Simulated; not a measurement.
# Eu: convergence and level of theory in optics

Aim: to see which settings the spectrum of Eu depends on, and what each costs. The cell comes from an older database entry, whose edges can differ from later determinations, mostly by under a per cent.

Program: an electronic-structure code. Level of theory: DFT, PBE, plane-wave PAW, default files, scalar-relativistic, independent-particle optical response without local fields. Results are calculated unless marked as measured.

The database entry behind the starting cell differs from later determinations by our own check (about 0.5 % long), so it need not match the best structure at ambient conditions.

### 1. Starting point

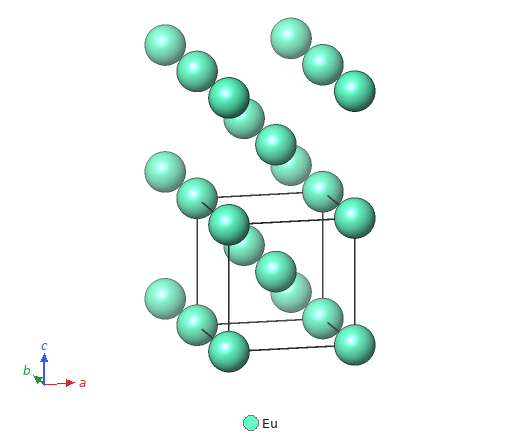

The cell as given, slightly off an axis (europium green). 1×2×2 cells are drawn. This picture shows the conventional cell, with its axes. Some periodic images of atoms are drawn too.

### 2. Spectrum

The spectrum is a sum over vertical transitions between filled and empty bands at the fixed density, so many empty bands are needed.

input.yaml reads:

```yaml
crystal:
  lattice:
    - [-2.303, 2.303, 2.303]
    - [2.303, -2.303, 2.303]
    - [2.303, 2.303, -2.303]
  atoms:
    - { symbol: Eu, position: [0.0, 0.0, 0.0], spin: 7.0 }
magnetization:
  spin_polarized: true
kpoints:
  mp_grid: { grid: [9, 9, 9] }
scf:
  occupations: { method: fermi_dirac, width: 0.05 }
hamiltonian:
  xc: pbe
  pseudopotentials: { kind: paw }
output:
  optics:
    e_range: [0, 20]
    de: 0.05
    sigma: 0.15
    drude_damping: 0.05
    nscf_kmesh: { grid: [10, 10, 10] }
    bands: { spectra_wanted_up_to: 20 }
```

On the command line:

```sh
$ dft run input.yaml --threads 4 --pin off --max-ram 8192MiB --backend cpu --events-out ev --progress --plain --runs-dir out
```

Numbers of over 12 decimals in the logs are rounded to 6 here.

What it wrote:

```text
[...]
Crystal: 1 atoms, lattice volume = 48.859 Å³
Basis set: ecut = 420 eV, 959 PW (Γ)
Bands: 16, of which v1, the nominal top of the filled ones, is band 9 counted from 1 (8 counted from 0)
[...]
Space group: Im-3m (ITA 229), of the structure as read, at distance tolerance 3.7e-5 Å
[...]
k-points: 35 of 729
[...]
SCF 1 converged in 14 iterations: F = -8766.439797 eV  dr2 = 4.40e-13
[...]
SCF converged after 14 iterations
Magnetization: 7.3198 μB (12.1599 up, 4.8401 down)
[...]
Free energy (F): -8766.439797 eV
[...]
Fermi energy:    7.640337 eV
[...]
(head of the table of spectra)
# intraband_term = drude
# n_periodic_directions = 3
# eps1_interband_at_0(xx yy zz xy xz yz) = 78.261240 78.261240 78.261240 -0.000000 0.000000 0.000000
# eps1_interband_at_0_completed(xx yy zz) = 78.296070 78.296070 78.296070
# k_sum = mesh_cells
# eps2_relative_error = 0.0038
# drude_weight_relative_error = 0.0061
# eps1_interband_at_0_relative_error = 0.0094
# f_sum_interband_n_eff(xx yy zz) = 10.679567 10.679567 10.679567
# f_sum_interband_n_eff_momentum_only(xx yy zz) = 16.021299 16.021299 16.021299
# fermi_ev = 7.649357
# fermi_mp_grid = 10 10 10
# fermi_mp_shift = 0 0 0
# occupation_method = fermi_dirac
# smearing_width_ev = 5e-2
# drude_damping_ev = 5e-2
# drude_plasma_energy_squared_ev2(xx yy zz xy xz yz) = 8.605044 8.605044 8.605044 0.000000 0.000000 0.000000
# drude_plasma_energy_ev(xx yy zz) = 2.933436 2.933436 2.933436
# f_sum_intraband_n_eff(xx yy zz) = 0.304916 0.304916 0.304916
# f_sum_n_eff(xx yy zz) = 10.984483 10.984483 10.984483 of n_electrons = 17.000000
```

Elapsed: 68 s, on 4 threads of Intel Xeon at 2.50GHz (Skylake/Cascade Lake), shared host; peak memory 1 GiB; 93 s of CPU time.

Numbers from this step:

```
magnetization                                                : 7.320 μB
absolute magnetization                                       : 7.320 μB
site moments                                                 : 7.073 μB
main peak of the optical conductivity above 1 eV, first axis : 19.40 eV
centre of weight of the strongest loss peak in the window    : 8.262 eV
Drude plasma energy, first axis                              : 2.933 eV
bands summed                                                 : 40
spectra valid up to                                          : 28.67 eV
program's estimate of the k-sum error in Im epsilon          : 0.38 %
electrons in the f-sum                                       : 10.98
```

Table of Im ε, any direction by photon energy; read off at these points:

```csv
photon energy (eV),"Im ε, any direction"
2,12.5
4,3.39
6,1.74
8,0.424
10,0.198
12,0.166
14,0.111
16,0.0755
18,0.157
20,0.861
```

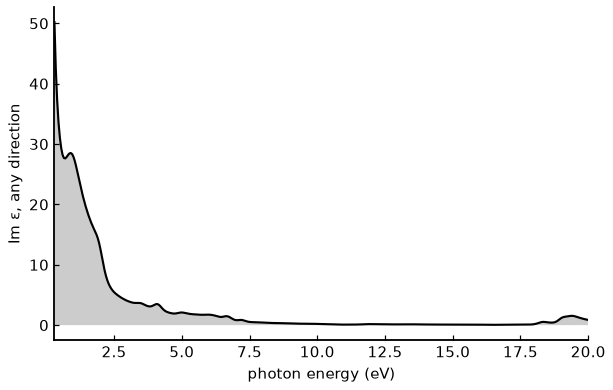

Im ε, any direction against photon energy.

### 3. Functional LDA

Another local or semilocal functional on the same cell shows how much of the result is the choice of functional.

This step: DFT, LDA, plane-wave PAW, default files, scalar-relativistic, independent-particle optical response without local fields.

input.yaml: that of step 2 with these lines changed.

```diff
@@ -14,3 +14,3 @@
 hamiltonian:
-  xc: pbe
+  xc: lda
   pseudopotentials: { kind: paw }
```

What it wrote:

```text
[...]
Crystal: 1 atoms, lattice volume = 48.859 Å³
Basis set: ecut = 420 eV, 959 PW (Γ)
Bands: 16, of which v1, the nominal top of the filled ones, is band 9 counted from 1 (8 counted from 0)
[...]
k-points: 35 of 729
[...]
SCF 1 converged in 14 iterations: F = -8565.436870 eV  dr2 = 2.24e-14
[...]
SCF converged after 14 iterations
Magnetization: 7.2864 μB (12.1432 up, 4.8568 down)
[...]
Free energy (F): -8565.436870 eV
[...]
Fermi energy:    7.383014 eV
[...]
(head of the table of spectra)
# intraband_term = drude
# n_periodic_directions = 3
[...]
# eps1_interband_at_0_completed(xx yy zz) = 77.287778 77.287778 77.287778
# k_sum = mesh_cells
# eps2_relative_error = 0.0017
# drude_weight_relative_error = 0.0044
# eps1_interband_at_0_relative_error = 0.0049
# f_sum_interband_n_eff(xx yy zz) = 10.703070 10.703070 10.703070
# f_sum_interband_n_eff_momentum_only(xx yy zz) = 16.152186 16.152186 16.152186
# fermi_ev = 7.381795
# fermi_mp_grid = 10 10 10
# fermi_mp_shift = 0 0 0
# occupation_method = fermi_dirac
# smearing_width_ev = 5e-2
# drude_damping_ev = 5e-2
[...]
# drude_plasma_energy_ev(xx yy zz) = 2.840292 2.840292 2.840292
# f_sum_intraband_n_eff(xx yy zz) = 0.285860 0.285860 0.285860
# f_sum_n_eff(xx yy zz) = 10.988930 10.988930 10.988930 of n_electrons = 17.000000
```

It took 71 s on 4 threads; peak memory 1.1 GiB; 2.2 min of CPU time.

This step gave:

```
magnetization                                                : 7.286 μB
absolute magnetization                                       : 7.286 μB
site moments                                                 : 7.066 μB
main peak of the optical conductivity above 1 eV, first axis : 19.38 eV
centre of weight of the strongest loss peak in the window    : 8.162 eV
Drude plasma energy, first axis                              : 2.840 eV
program's estimate of the k-sum error in Im epsilon          : 0.17 %
electrons in the f-sum                                       : 10.99
```

The runs together. Im ε against photon energy; read off at these points:

```csv
photon energy (eV),base run,functional LDA
1,27.9,29.7
2,12.5,13.7
3,4.00,4.26
4,3.39,3.47
5,2.09,2.06
6,1.74,1.65
7,0.831,0.769
8,0.424,0.375
9,0.285,0.259
10,0.198,0.184
11,0.0854,0.0727
12,0.166,0.164
13,0.120,0.124
14,0.111,0.112
15,0.0823,0.0826
16,0.0755,0.0827
17,0.0756,0.0774
18,0.157,0.135
19,1.16,1.18
20,0.861,0.861
```

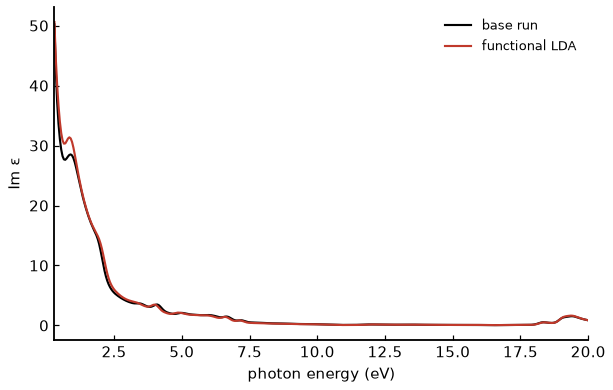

Im ε against photon energy.

The Drude plasma energy along the first axis goes from 2.93 to 2.84 eV and the centre of weight of the strongest loss peak goes from 8.26 to 8.16 eV, at about the same cost.

### 4. Functional r2SCAN

r2SCAN is a meta-GGA; through the kinetic-energy density it tends to open gaps somewhat over a GGA.

This step: DFT, r2SCAN, plane-wave PAW, default files, scalar-relativistic, independent-particle optical response without local fields.

input.yaml: that of step 3 with these lines changed.

```diff
@@ -14,3 +14,3 @@
 hamiltonian:
-  xc: lda
+  xc: r2scan
   pseudopotentials: { kind: paw }
```

What it wrote:

```text
[...]
Crystal: 1 atoms, lattice volume = 48.859 Å³
Basis set: ecut = 500 eV, 1253 PW (Γ), exchange–correlation on 120×120×120 points (64 copies of the dense FFT grid, shifted against one another)
Bands: 16, of which v1, the nominal top of the filled ones, is band 9 counted from 1 (8 counted from 0)
[...]
k-points: 35 of 729
[...]
SCF 1 converged in 25 iterations: F = -8780.156979 eV  dr2 = 4.58e-14
[...]
SCF converged after 25 iterations
Magnetization: 7.8224 μB (12.4112 up, 4.5888 down)
[...]
Free energy (F): -8780.156979 eV
[...]
Fermi energy:    7.612832 eV
[...]
(head of the table of spectra)
# intraband_term = drude
# n_periodic_directions = 3
[...]
# eps1_interband_at_0_completed(xx yy zz) = 43.363208 43.363208 43.363208
# k_sum = mesh_cells
# eps2_relative_error = 0.0022
# drude_weight_relative_error = 0.0089
# eps1_interband_at_0_relative_error = 0.0107
# f_sum_interband_n_eff(xx yy zz) = 11.108173 11.108173 11.108173
# f_sum_interband_n_eff_momentum_only(xx yy zz) = 14.829570 14.829570 14.829570
# fermi_ev = 7.614409
# fermi_mp_grid = 10 10 10
# fermi_mp_shift = 0 0 0
# occupation_method = fermi_dirac
# smearing_width_ev = 5e-2
# drude_damping_ev = 5e-2
[...]
# drude_plasma_energy_ev(xx yy zz) = 3.625667 3.625667 3.625667
# f_sum_intraband_n_eff(xx yy zz) = 0.465804 0.465804 0.465804
# f_sum_n_eff(xx yy zz) = 11.573976 11.573976 11.573976 of n_electrons = 17.000000
```

The job ended after 1.9 min (4 threads; peak memory 1.3 GiB; 3.6 min of CPU time).

This step gave:

- magnetization: 7.822 μB
- absolute magnetization: 7.822 μB
- site moments: 7.312 μB
- centre of weight of the strongest loss peak in the window: 8.814 eV
- Drude plasma energy, first axis: 3.626 eV
- bands summed: 41
- spectra valid up to: 30.77 eV
- program's estimate of the k-sum error in Im epsilon: 0.22 %
- electrons in the f-sum: 11.57

The Im ε has structure finer than the step of the table below, so its rows give means over 1 eV, whole bins alone (the curve runs from 0.3 to 20 eV). Peaks (eV: height): functional r2SCAN 1.7: 14.1, 4.0: 4.96.

The runs together. Im ε against photon energy; means over each step:

```csv
photon energy (eV),base run,functional r2SCAN
1,25.9,11.5
2,12.0,10.3
3,4.19,3.78
4,3.08,3.73
5,1.96,2.74
6,1.64,2.08
7,0.999,1.55
8,0.422,0.653
9,0.284,0.378
10,0.192,0.246
11,0.0944,0.146
12,0.145,0.129
13,0.124,0.124
14,0.110,0.113
15,0.0886,0.0883
16,0.0752,0.0877
17,0.0698,0.0662
18,0.250,0.0909
19,1.02,0.482
```

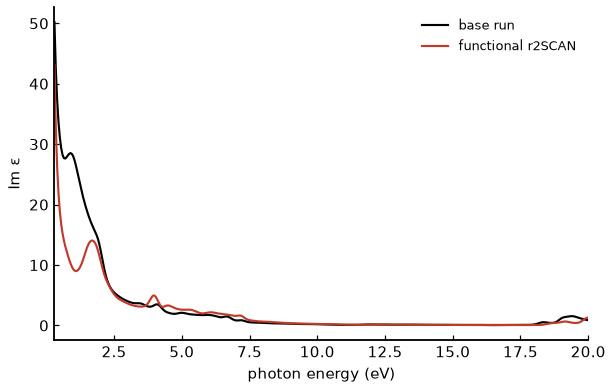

Im ε, plotted against photon energy.

The Drude plasma energy along the first axis goes from 2.93 to 3.63 eV and the centre of weight of the strongest loss peak goes from 8.26 to 8.81 eV, at 1.7 times the base run's time.

### 5. Spin-orbit coupling

Does spin-orbit coupling matter here? It needs spinor wave functions, so it costs several times more.

This step: DFT, PBE, plane-wave PAW, default files, with spin-orbit coupling, independent-particle optical response without local fields.

input.yaml, the sections that differ from step 4:

```yaml
crystal:
  lattice:
    - [-2.303, 2.303, 2.303]
    - [2.303, -2.303, 2.303]
    - [2.303, 2.303, -2.303]
  atoms:
    - { symbol: Eu, position: [0.0, 0.0, 0.0], spin: 7.0, spin_axis: [0.0, 0.0, 1.0] }
magnetization:
  noncollinear: true
  spin_orbit: true
hamiltonian:
  xc: pbe
  pseudopotentials: { kind: paw_fr }
# kpoints, scf, output: as in step 4
```

What it wrote:

```text
Warning: scf.convergence.dr2_threshold = 1e-7 eV is looser than 1e-11 eV, the default for `output.optics` on PAW and all-electron files: empty levels that such a close leaves unsettled move lines of the spectra; set scf.convergence.dr2_threshold to the tightest value that every SCF of the run reaches
[...]
Crystal: 1 atoms, lattice volume = 48.859 Å³
Basis set: ecut = 420 eV, 959 PW (Γ)
Bands: 26, of which v1, the nominal top of the filled ones, is band 17 counted from 1 (16 counted from 0)
[...]
k-points: 75 of 729 (time reversal used)
[...]
SCF converged after 20 iterations
Magnetization: |M| = 7.2794 μB,  M = (-0.0000, -0.0000, +7.2794) μB
[...]
Free energy (F): -8775.689106 eV
[...]
Fermi energy:    7.629608 eV
[...]
Bands: 32, of which v1, the nominal top of the filled ones, is band 17 counted from 1 (16 counted from 0)
[...]
SCF 2 converged in 3 iterations: F = -8775.689106 eV  dr2 = 8.07e-11
[...]
SCF converged after 23 iterations (20 of them on 26 bands)
Magnetization: |M| = 7.2794 μB,  M = (-0.0000, -0.0000, +7.2794) μB
[...]
Free energy (F): -8775.689106 eV
[...]
Fermi energy:    7.629624 eV
[...]
(head of the table of spectra)
# intraband_term = drude
# n_periodic_directions = 3
[...]
# eps1_interband_at_0_completed(xx yy zz) = 238.586274 238.586274 256.144922
# k_sum = mesh_cells
# eps2_relative_error = 0.0014
# drude_weight_relative_error = 0.0060
# eps1_interband_at_0_relative_error = 0.0054
# f_sum_interband_n_eff(xx yy zz) = 10.576848 10.576848 10.584294
# f_sum_interband_n_eff_momentum_only(xx yy zz) = 15.828872 15.828872 15.797133
# fermi_ev = 7.636842
# fermi_mp_grid = 10 10 10
# fermi_mp_shift = 0 0 0
# occupation_method = fermi_dirac
# smearing_width_ev = 5e-2
# drude_damping_ev = 5e-2
[...]
# drude_plasma_energy_ev(xx yy zz) = 2.360657 2.360657 2.321341
# f_sum_intraband_n_eff(xx yy zz) = 0.197466 0.197466 0.190944
# f_sum_n_eff(xx yy zz) = 10.774314 10.774314 10.775238 of n_electrons = 17.000000
```

The job ended after 8.5 min (4 threads; peak memory 2.2 GiB; 21 min of CPU time).

Numbers from this step:

```
magnetization                                                : 7.279 μB
absolute magnetization                                       : 7.279 μB
main peak of the optical conductivity above 1 eV, first axis : 1.258 eV
centre of weight of the strongest loss peak in the window    : 8.308 eV
Drude plasma energy, first axis                              : 2.361 eV
bands summed                                                 : 72
spectra valid up to                                          : 26.37 eV
program's estimate of the k-sum error in Im epsilon          : 0.14 %
electrons in the f-sum                                       : 10.77
```

The Drude plasma energy along the first axis goes from 2.93 to 2.36 eV and the centre of weight of the strongest loss peak goes from 8.26 to 8.31 eV, at 7.5 times the base run's time.

### 6. The ladder

Times are for 4 threads of Intel Xeon at 2.50GHz (Skylake/Cascade Lake), shared host. The series side by side:

```csv
no.,run,"Drude plasma energy, first axis (eV)",centre of weight of the strongest loss peak in the window (eV),time,memory (GiB)
1,spectrum,2.933,8.262,68 s,1.0
2,functional LDA,2.840,8.162,71 s,1.1
3,functional r2SCAN,3.626,8.814,1.9 min,1.3
4,spin-orbit coupling,2.361,8.308,8.5 min,2.2
```

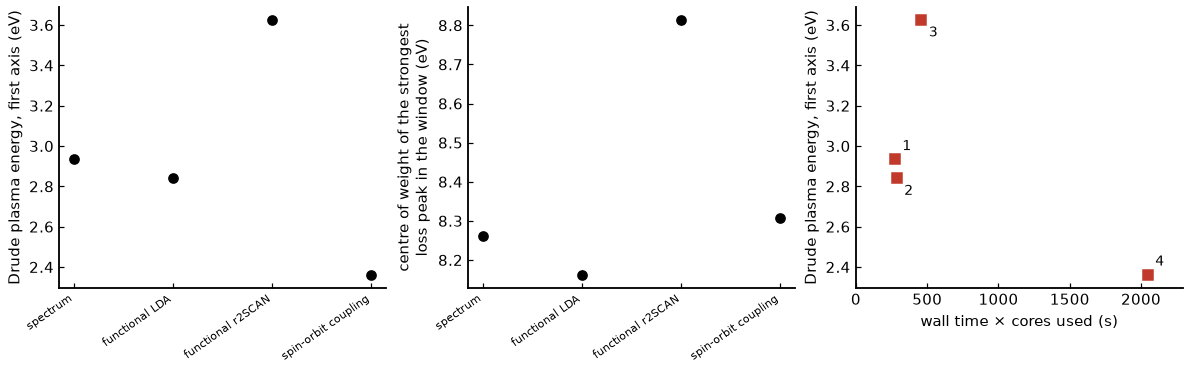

The series as plots; the last panel sets the first result against cost, with the runs numbered as in the table.

### 7. Outcome

```
main peak of the optical conductivity above 1 eV, first axis          : 19.4 eV
Drude plasma energy, first axis                                       : 2.93 eV
centre of weight of the strongest loss peak in the window, first axis : 8.26 eV
```

The Drude plasma energy along the first axis moves most in “functional r2SCAN” (+24 %), “spin-orbit coupling” (-20 %) and “functional LDA” (-3 %). Along x the bare Drude plasma energy is 2.9 eV; Re ε first rises through zero at 0.69 eV, far lower, because interband transitions screen the carriers. Im ε is 28 there, so the loss peak at that energy is weak. Across the runs of step 6 the Drude plasma energy, first axis runs from 2.36 eV (spin-orbit coupling) to 3.63 eV (functional r2SCAN), while the wall time spans a factor of 7.5. In the base run ε includes the program's bounded estimate of what the bands above those summed add. The carriers' damping of 0.05 eV is typed, not computed; at 0.8 eV the carriers give 3 % of Im ε along the first axis; the rest comes from the sum over bands, which at low energy also holds close bands and the noise of the mesh. Open f shells are treated without a Hubbard term, which puts f bands too near the Fermi level. Spin-orbit coupling is left out of the base run although heavy atoms are present. The magnetic state comes from one start and need not be the lowest. The Fermi-Dirac width of 0.05 eV acts as an electron temperature of 580 K in the carriers' term.

[Logs are printed without paths, hosts, clocks, repeated set-up lines and the standing remarks that a program may print on its own settings, such as how far it seeks lower states.]

[Hosts, paths, dates, database ids (printed as entryN), source tags and the programs' standing remarks are cut or masked in the printed files.]
